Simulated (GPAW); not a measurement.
# Cost against accuracy in the optics of GaN

Settings are changed, step by step, from a base run on GaN. The cell comes from an older database entry, whose edges can differ from later determinations, mostly by under a per cent.

Main program and level: GPAW 26.7.0; DFT, PBE, plane-wave PAW (GPAW data sets), scalar-relativistic, RPA, optical limit.

The database entry behind the starting cell differs from later determinations by our own check (about 0.3 % short, ideal inner coordinate), so it need not match the best structure at ambient conditions.

## Step 1: The starting structure

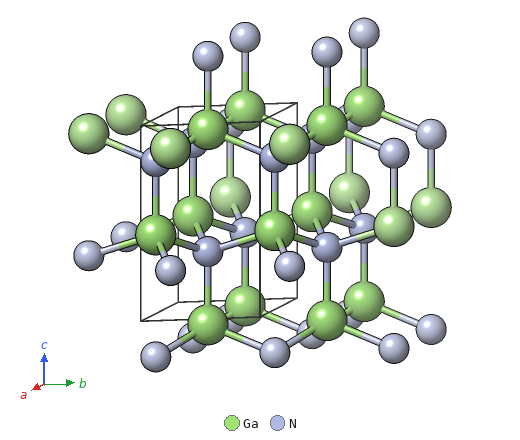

The cell as given, slightly off an axis (gallium green, nitrogen light blue). 2×2×1 cells are drawn. Some periodic images of atoms are drawn too.

Coordinates:

```xyz
4
Lattice="3.1800 0.0000 0.0000 -1.5900 2.7540 0.0000 0.0000 0.0000 5.1660" Properties=species:S:1:pos:R:3 pbc="T T T"
Ga    1.5900    0.9180    2.5830
Ga    0.0000    1.8360    0.0000
N     1.5900    0.9180    4.5203
N     0.0000    1.8360    1.9373
```

## Step 2: Spectrum

With the density converged, the vertical transitions are summed over the zone.

The input, df.py:

```python
from gpaw.response.df import DielectricFunction

df = DielectricFunction('full.gpw', frequencies={'type': 'nonlinear', 'domega0': 0.03, 'omega2': 8},
                        ecut=50,
                        eta=0.15,
                        nbands=31,
                        eshift=0.4,
                        txt='df.txt')
for direction in ['x', 'z']:
    df.get_dielectric_function(xc='RPA', direction=direction, filename=f'df_{direction}.csv')
```

Started as:

```console
$ OMP_NUM_THREADS=1 python df.py
```

Numbers of over 12 decimals in the logs are rounded to 6 here.

Output:

```text
Using integrator: PointIntegrator
NonLinearFrequencyDescriptor(from 0.000 to 46.548 eV, 456 points)
Nonperiodic BCs:  [False False False]
Using integrator: PointIntegrator
NonLinearFrequencyDescriptor(from 0.000 to 46.548 eV, 456 points)
Nonperiodic BCs:  [False False False]

Calculating chi0 body with:
    Ground state adapter containing:
    Number of spins: 1
    Number of kpoints: 864
    Number of irreducible kpoints: 100
    Number of completely occupied states: 8
    Number of partially occupied states: 8

    Linear response parametrization:
    q_c: [0.0, 0.0, 0.0]
[...]
Calculating chi0 optical extensions with:
    Ground state adapter containing:
    Number of spins: 1
    Number of kpoints: 864
    Number of irreducible kpoints: 100
    Number of completely occupied states: 8
    Number of partially occupied states: 8

    Linear response parametrization:
    Number of frequency points: 456
    Planewave cutoff: 50.0
    Number of bands: 31
    Number of planewaves: 35
    Broadening (eta): 0.15
Integrating chi0 head and wings.

Symmetries of q_c:
    Direct symmetries (Uq -> q): 6
    Indirect symmetries (TUq -> q): 6
In total 12 allowed symmetries.

100 groups of equivalent kpoints. 88.425926% reduction.

Integral kind: spectral function wings
```

The job ended after 9.6 s (1 thread of Arm Neoverse V2, shared host; peak memory 0.22 GiB).

Numbers from this step:

| Item | Value |
| --- | --- |
| electronic dielectric constant ε∞, mean over x, y and z (by symmetry where fewer were run) | 5.350 |
| main peak of Im epsilon, first axis | 6.855 eV |

The Im ε has structure finer than the step of the table below, so its rows give means over 1 eV, whole bins alone (the curve runs from 0 to 14.0 eV). Peaks (eV: height): E ∥ x 6.9: 7.44, 9.2: 5.97, 12.2: 5.30; E ∥ z 3.1: 2.33, 6.3: 10.8, 7.0: 8.82, 8.0: 8.61, 12.3: 6.48.

Values under the direct gap are tails of Lorentzian lines. Table of Im ε by photon energy; means over each step:

| photon energy (eV) | E ∥ x | E ∥ z |
| --- | --- | --- |
| 1 | 0.0424 | 0.0427 |
| 2 | 0.347 | 0.317 |
| 3 | 1.02 | 1.14 |
| 4 | 1.75 | 1.80 |
| 5 | 2.34 | 2.48 |
| 6 | 4.84 | 5.69 |
| 7 | 6.52 | 7.04 |
| 8 | 6.35 | 6.60 |
| 9 | 5.62 | 4.16 |
| 10 | 4.30 | 3.78 |
| 11 | 3.84 | 4.40 |
| 12 | 4.95 | 6.06 |
| 13 | 3.96 | 3.57 |

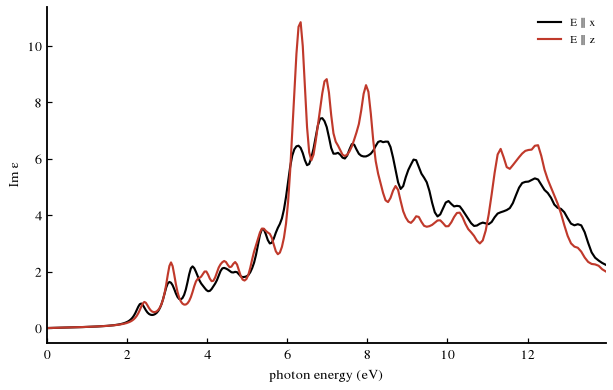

Im ε against photon energy.

## Step 3: Scissors of 0.8 eV

A scissors shift moves all empty bands up rigidly, as a cheap stand-in for the quasiparticle correction.

Edit df.py of step 2 so:

```diff
@@ -6,3 +6,3 @@
                         nbands=31,
-                        eshift=0.4,
+                        eshift=0.8,
                         txt='df.txt')
```

Started as:

```console
$ OMP_NUM_THREADS=1 python df.py
```

Output:

```text
Using integrator: PointIntegrator
NonLinearFrequencyDescriptor(from 0.000 to 46.548 eV, 456 points)
Nonperiodic BCs:  [False False False]
Using integrator: PointIntegrator
NonLinearFrequencyDescriptor(from 0.000 to 46.548 eV, 456 points)
Nonperiodic BCs:  [False False False]

Calculating chi0 body with:
    Ground state adapter containing:
    Number of spins: 1
    Number of kpoints: 864
    Number of irreducible kpoints: 100
    Number of completely occupied states: 8
    Number of partially occupied states: 8

    Linear response parametrization:
    q_c: [0.0, 0.0, 0.0]
[...]
Calculating chi0 optical extensions with:
    Ground state adapter containing:
    Number of spins: 1
    Number of kpoints: 864
    Number of irreducible kpoints: 100
    Number of completely occupied states: 8
    Number of partially occupied states: 8

    Linear response parametrization:
    Number of frequency points: 456
    Planewave cutoff: 50.0
    Number of bands: 31
    Number of planewaves: 35
    Broadening (eta): 0.15
Integrating chi0 head and wings.

Symmetries of q_c:
    Direct symmetries (Uq -> q): 6
    Indirect symmetries (TUq -> q): 6
In total 12 allowed symmetries.

100 groups of equivalent kpoints. 88.425926% reduction.

Integral kind: spectral function wings
```

It took 9.7 s on 1 thread; peak memory 0.22 GiB.

This step gave:

| Property | Result |
| --- | --- |
| electronic dielectric constant ε∞, mean over x, y and z (by symmetry where fewer were run) | 5.117 |
| main peak of Im epsilon, first axis | 7.257 eV |

The Im ε, E ∥ x has structure finer than the step of the table below, so its rows give means over 1 eV, whole bins alone (the curve runs from 0 to 14.0 eV). Peaks (eV: height): base run 6.9: 7.44, 9.2: 5.97, 12.2: 5.30; scissors of 0.8 eV 7.3: 7.46, 9.5: 5.96, 12.6: 5.31.

The runs together, line E ∥ x. The Im ε, E ∥ x by photon energy; means over each step:

| photon energy (eV) | base run | scissors of 0.8 eV |
| --- | --- | --- |
| 1 | 0.0424 | 0.0305 |
| 2 | 0.347 | 0.117 |
| 3 | 1.02 | 0.786 |
| 4 | 1.75 | 1.52 |
| 5 | 2.34 | 1.89 |
| 6 | 4.84 | 3.53 |
| 7 | 6.52 | 6.55 |
| 8 | 6.35 | 6.20 |
| 9 | 5.62 | 5.98 |
| 10 | 4.30 | 4.86 |
| 11 | 3.84 | 3.92 |
| 12 | 4.95 | 4.53 |
| 13 | 3.96 | 4.59 |

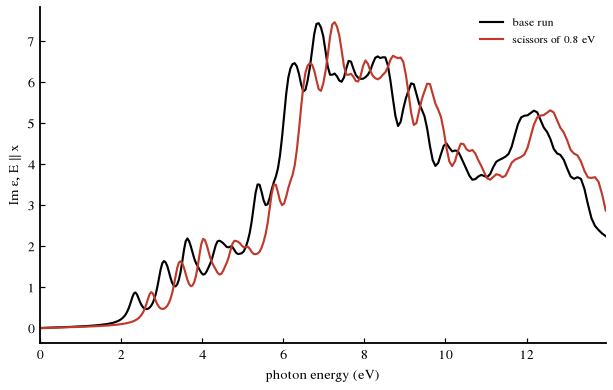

Im ε, E ∥ x against photon energy.

ε∞ goes from 5.35 to 5.12 and the main peak goes from 6.85 to 7.26 eV, at about the same cost.

## Step 4: Scissors of 1.2 eV

Edit df.py of step 3 so:

```diff
@@ -6,3 +6,3 @@
                         nbands=31,
-                        eshift=0.8,
+                        eshift=1.2,
                         txt='df.txt')
```

Started as:

```console
$ OMP_NUM_THREADS=1 python df.py
```

Output:

```text
Using integrator: PointIntegrator
NonLinearFrequencyDescriptor(from 0.000 to 46.548 eV, 456 points)
Nonperiodic BCs:  [False False False]
Using integrator: PointIntegrator
NonLinearFrequencyDescriptor(from 0.000 to 46.548 eV, 456 points)
Nonperiodic BCs:  [False False False]

Calculating chi0 body with:
    Ground state adapter containing:
    Number of spins: 1
    Number of kpoints: 864
    Number of irreducible kpoints: 100
    Number of completely occupied states: 8
    Number of partially occupied states: 8

    Linear response parametrization:
    q_c: [0.0, 0.0, 0.0]
[...]
Calculating chi0 optical extensions with:
    Ground state adapter containing:
    Number of spins: 1
    Number of kpoints: 864
    Number of irreducible kpoints: 100
    Number of completely occupied states: 8
    Number of partially occupied states: 8

    Linear response parametrization:
    Number of frequency points: 456
    Planewave cutoff: 50.0
    Number of bands: 31
    Number of planewaves: 35
    Broadening (eta): 0.15
Integrating chi0 head and wings.

Symmetries of q_c:
    Direct symmetries (Uq -> q): 6
    Indirect symmetries (TUq -> q): 6
In total 12 allowed symmetries.

100 groups of equivalent kpoints. 88.425926% reduction.

Integral kind: spectral function wings
```

The job ended after 9.9 s (1 thread; peak memory 0.22 GiB).

Numbers from this step:

| Item | Value |
| --- | --- |
| electronic dielectric constant ε∞, mean over x, y and z (by symmetry where fewer were run) | 4.913 |
| main peak of Im epsilon, first axis | 7.657 eV |

The Im ε, E ∥ x has structure finer than the step of the table below, so its rows give means over 0.5 eV, whole bins alone (the curve runs from 0 to 14.0 eV). Peaks (eV: height): base run 6.87: 7.44, 9.15: 5.97, 12.18: 5.30; scissors of 1.2 eV 7.67: 7.46, 9.96: 5.99, 13.00: 5.32.

The runs together, line E ∥ x. Table of Im ε, E ∥ x by photon energy; means over each step:

| photon energy (eV) | base run | scissors of 1.2 eV |
| --- | --- | --- |
| 0.5 | 0.0180 | 0.0109 |
| 1.0 | 0.0405 | 0.0231 |
| 1.5 | 0.0802 | 0.0387 |
| 2.0 | 0.269 | 0.0629 |
| 2.5 | 0.627 | 0.121 |
| 3.0 | 1.22 | 0.532 |
| 3.5 | 1.58 | 0.659 |
| 4.0 | 1.50 | 1.31 |
| 4.5 | 2.01 | 1.78 |
| 5.0 | 2.03 | 1.66 |
| 5.5 | 3.23 | 1.95 |
| 6.0 | 5.00 | 2.61 |
| 6.5 | 6.23 | 3.47 |
| 7.0 | 6.86 | 5.95 |
| 7.5 | 6.24 | 6.66 |
| 8.0 | 6.20 | 6.37 |
| 8.5 | 6.33 | 6.26 |
| 9.0 | 5.49 | 6.40 |
| 9.5 | 4.95 | 5.74 |
| 10.0 | 4.30 | 5.66 |
| 10.5 | 3.94 | 4.41 |
| 11.0 | 3.77 | 4.33 |
| 11.5 | 4.30 | 3.74 |
| 12.0 | 5.17 | 3.94 |
| 12.5 | 4.76 | 4.68 |
| 13.0 | 3.92 | 5.18 |
| 13.5 | 3.07 | 4.42 |

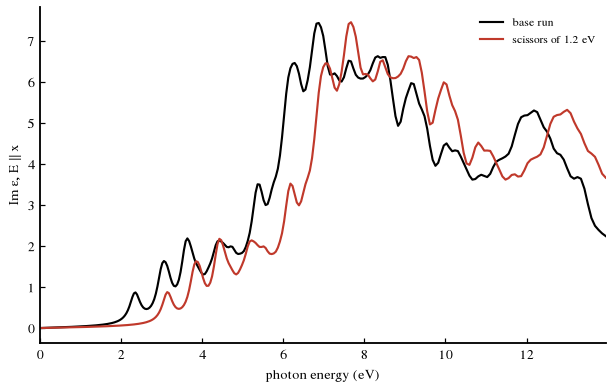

Im ε, E ∥ x, plotted against photon energy.

ε∞ goes from 5.35 to 4.91 and the main peak goes from 6.85 to 7.66 eV, at about the same cost.

## Step 5: Scissors of 1.6 eV

Edit df.py of step 4 so:

```diff
@@ -6,3 +6,3 @@
                         nbands=31,
-                        eshift=1.2,
+                        eshift=1.6,
                         txt='df.txt')
```

Started as:

```console
$ OMP_NUM_THREADS=1 python df.py
```

Output:

```text
Using integrator: PointIntegrator
NonLinearFrequencyDescriptor(from 0.000 to 46.548 eV, 456 points)
Nonperiodic BCs:  [False False False]
Using integrator: PointIntegrator
NonLinearFrequencyDescriptor(from 0.000 to 46.548 eV, 456 points)
Nonperiodic BCs:  [False False False]

Calculating chi0 body with:
    Ground state adapter containing:
    Number of spins: 1
    Number of kpoints: 864
    Number of irreducible kpoints: 100
    Number of completely occupied states: 8
    Number of partially occupied states: 8

    Linear response parametrization:
    q_c: [0.0, 0.0, 0.0]
[...]
Calculating chi0 optical extensions with:
    Ground state adapter containing:
    Number of spins: 1
    Number of kpoints: 864
    Number of irreducible kpoints: 100
    Number of completely occupied states: 8
    Number of partially occupied states: 8

    Linear response parametrization:
    Number of frequency points: 456
    Planewave cutoff: 50.0
    Number of bands: 31
    Number of planewaves: 35
    Broadening (eta): 0.15
Integrating chi0 head and wings.

Symmetries of q_c:
    Direct symmetries (Uq -> q): 6
    Indirect symmetries (TUq -> q): 6
In total 12 allowed symmetries.

100 groups of equivalent kpoints. 88.425926% reduction.

Integral kind: spectral function wings
```

Elapsed: 10 s, on 1 thread; peak memory 0.22 GiB.

Numbers from this step:

| Quantity | Value |
| --- | --- |
| electronic dielectric constant ε∞, mean over x, y and z (by symmetry where fewer were run) | 4.731 |
| main peak of Im epsilon, first axis | 8.053 eV |

The Im ε, E ∥ x has structure finer than the step of the table below, so its rows give means over 0.5 eV, whole bins alone (the curve runs from 0 to 14.0 eV). Peaks (eV: height): base run 6.87: 7.44, 9.15: 5.97, 12.18: 5.30; scissors of 1.6 eV 8.03: 7.43, 10.38: 6.01, 13.43: 5.31.

The runs together, line E ∥ x. Table of Im ε, E ∥ x by photon energy; means over each step:

| photon energy (eV) | base run | scissors of 1.6 eV |
| --- | --- | --- |
| 0.5 | 0.0180 | 0.00888 |
| 1.0 | 0.0405 | 0.0186 |
| 1.5 | 0.0802 | 0.0303 |
| 2.0 | 0.269 | 0.0463 |
| 2.5 | 0.627 | 0.0732 |
| 3.0 | 1.22 | 0.152 |
| 3.5 | 1.58 | 0.607 |
| 4.0 | 1.50 | 0.841 |
| 4.5 | 2.01 | 1.33 |
| 5.0 | 2.03 | 1.74 |
| 5.5 | 3.23 | 1.81 |
| 6.0 | 5.00 | 1.91 |
| 6.5 | 6.23 | 2.87 |
| 7.0 | 6.86 | 3.83 |
| 7.5 | 6.24 | 6.13 |
| 8.0 | 6.20 | 6.88 |
| 8.5 | 6.33 | 6.21 |
| 9.0 | 5.49 | 6.25 |
| 9.5 | 4.95 | 6.49 |
| 10.0 | 4.30 | 5.53 |
| 10.5 | 3.94 | 5.57 |
| 11.0 | 3.77 | 4.30 |
| 11.5 | 4.30 | 4.21 |
| 12.0 | 5.17 | 3.70 |
| 12.5 | 4.76 | 4.04 |
| 13.0 | 3.92 | 4.88 |
| 13.5 | 3.07 | 5.11 |

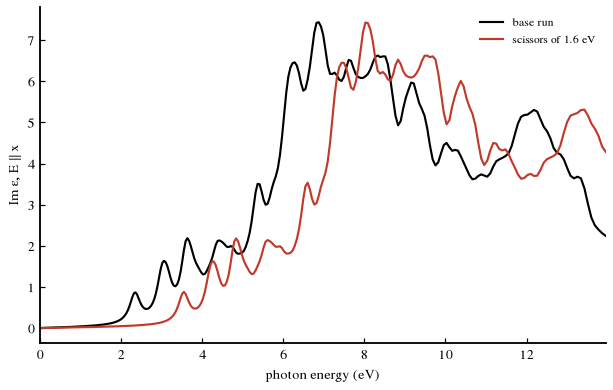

Im ε, E ∥ x, plotted against photon energy.

ε∞ goes from 5.35 to 4.73 and the main peak goes from 6.85 to 8.05 eV, at about the same cost.

## Step 6: Scissors of 2 eV

The gap is opened by hand; the transitions move up and the static response falls.

Edit df.py of step 5 so:

```diff
@@ -6,3 +6,3 @@
                         nbands=31,
-                        eshift=1.6,
+                        eshift=2.0,
                         txt='df.txt')
```

Started as:

```console
$ OMP_NUM_THREADS=1 python df.py
```

Output:

```text
Using integrator: PointIntegrator
NonLinearFrequencyDescriptor(from 0.000 to 46.548 eV, 456 points)
Nonperiodic BCs:  [False False False]
Using integrator: PointIntegrator
NonLinearFrequencyDescriptor(from 0.000 to 46.548 eV, 456 points)
Nonperiodic BCs:  [False False False]

Calculating chi0 body with:
    Ground state adapter containing:
    Number of spins: 1
    Number of kpoints: 864
    Number of irreducible kpoints: 100
    Number of completely occupied states: 8
    Number of partially occupied states: 8

    Linear response parametrization:
    q_c: [0.0, 0.0, 0.0]
[...]
Calculating chi0 optical extensions with:
    Ground state adapter containing:
    Number of spins: 1
    Number of kpoints: 864
    Number of irreducible kpoints: 100
    Number of completely occupied states: 8
    Number of partially occupied states: 8

    Linear response parametrization:
    Number of frequency points: 456
    Planewave cutoff: 50.0
    Number of bands: 31
    Number of planewaves: 35
    Broadening (eta): 0.15
Integrating chi0 head and wings.

Symmetries of q_c:
    Direct symmetries (Uq -> q): 6
    Indirect symmetries (TUq -> q): 6
In total 12 allowed symmetries.

100 groups of equivalent kpoints. 88.425926% reduction.

Integral kind: spectral function wings
```

It took 9.9 s on 1 thread; peak memory 0.22 GiB.

This step gave:

* electronic dielectric constant ε∞, mean over x, y and z (by symmetry where fewer were run): 4.568
* main peak of Im epsilon, first axis: 8.458 eV

The Im ε, E ∥ x has structure finer than the step of the table below, so its rows give means over 0.5 eV, whole bins alone (the curve runs from 0 to 14.0 eV). Peaks (eV: height): base run 6.87: 7.44, 9.15: 5.97, 12.18: 5.30; scissors of 2 eV 8.45: 7.46, 10.81: 5.98, 13.77: 5.33.

The runs together, line E ∥ x. The Im ε, E ∥ x by photon energy; means over each step:

| photon energy (eV) | base run | scissors of 2 eV |
| --- | --- | --- |
| 0.5 | 0.0180 | 0.00739 |
| 1.0 | 0.0405 | 0.0153 |
| 1.5 | 0.0802 | 0.0245 |
| 2.0 | 0.269 | 0.0362 |
| 2.5 | 0.627 | 0.0531 |
| 3.0 | 1.22 | 0.0840 |
| 3.5 | 1.58 | 0.199 |
| 4.0 | 1.50 | 0.639 |
| 4.5 | 2.01 | 1.06 |
| 5.0 | 2.03 | 1.43 |
| 5.5 | 3.23 | 1.60 |
| 6.0 | 5.00 | 1.94 |
| 6.5 | 6.23 | 1.93 |
| 7.0 | 6.86 | 3.07 |
| 7.5 | 6.24 | 4.39 |
| 8.0 | 6.20 | 6.16 |
| 8.5 | 6.33 | 6.96 |
| 9.0 | 5.49 | 6.20 |
| 9.5 | 4.95 | 6.21 |
| 10.0 | 4.30 | 6.50 |
| 10.5 | 3.94 | 5.45 |
| 11.0 | 3.77 | 5.33 |
| 11.5 | 4.30 | 4.26 |
| 12.0 | 5.17 | 4.09 |
| 12.5 | 4.76 | 3.72 |
| 13.0 | 3.92 | 4.16 |
| 13.5 | 3.07 | 5.07 |

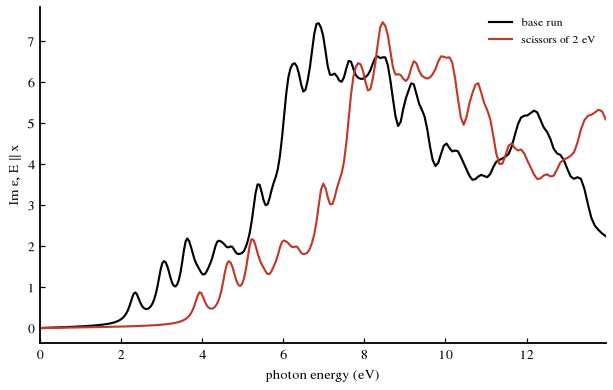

Im ε, E ∥ x, plotted against photon energy.

ε∞ goes from 5.35 to 4.57 and the main peak goes from 6.85 to 8.46 eV, at about the same cost.

## Step 7: Runs side by side

Times are for 1 thread of Arm Neoverse V2, shared host. Results by setting:

| no. | run | electronic dielectric constant ε∞, mean over x, y and z (by symmetry where fewer were run) | main peak of Im epsilon, first axis (eV) | time | memory (GiB) |
| --- | --- | --- | --- | --- | --- |
| 1 | scissors | 5.350 | 6.855 | 9.6 s | 0.22 |
| 2 | scissors of 0.8 eV | 5.117 | 7.257 | 9.7 s | 0.22 |
| 3 | scissors of 1.2 eV | 4.913 | 7.657 | 9.9 s | 0.22 |
| 4 | scissors of 1.6 eV | 4.731 | 8.053 | 10 s | 0.22 |
| 5 | scissors of 2 eV | 4.568 | 8.458 | 9.9 s | 0.22 |

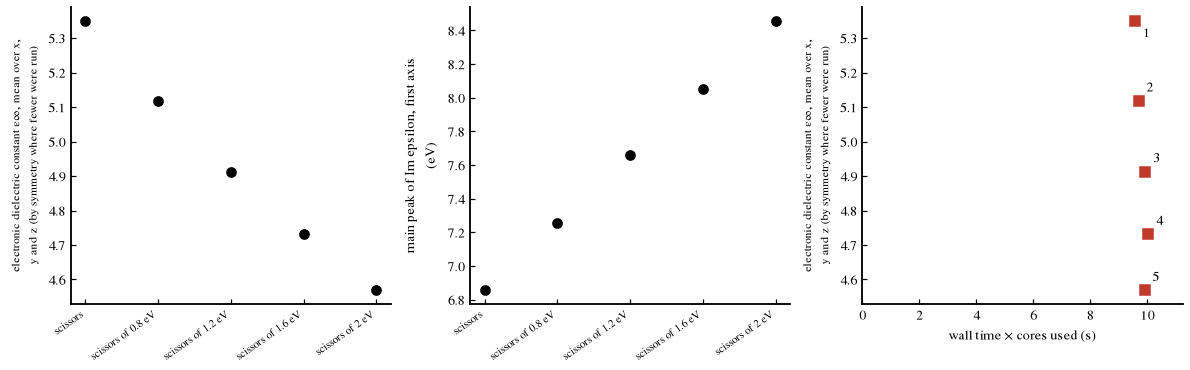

The series as plots; the last panel sets the first result against cost, with the runs numbered as in the table.

## Step 8: Results

| Item | Value |
| --- | --- |
| electronic dielectric constant ε∞, mean over x, y and z (by symmetry where fewer were run) (RPA) | 5.35 |
| main peak of Im epsilon, first axis | 6.85 eV |

ε∞ moves most in “scissors of 2 eV” (-15 %), “scissors of 1.6 eV” (-12 %) and “scissors of 1.2 eV” (-8 %). Local fields change the static value along x from 5.51 to 5.31 (-3 %). Across the runs of step 7 the electronic dielectric constant ε∞, mean over x, y and z (by symmetry where fewer were run) runs from 4.57 (scissors of 2 eV) to 5.35 (scissors). Excitons and phonon-assisted transitions are missing. The sum runs over mesh points, so small or evenly spaced maxima can still be ripples of the mesh.

[Machine, clock and banner lines and Python warnings are left out of the logs.]

[Logs are printed without paths, hosts, clocks, repeated set-up lines and the standing remarks that a program may print on its own settings, such as how far it seeks lower states.]

[Hosts, paths, dates, database ids (printed as entryN), source tags and the programs' standing remarks are cut or masked in the printed files.]
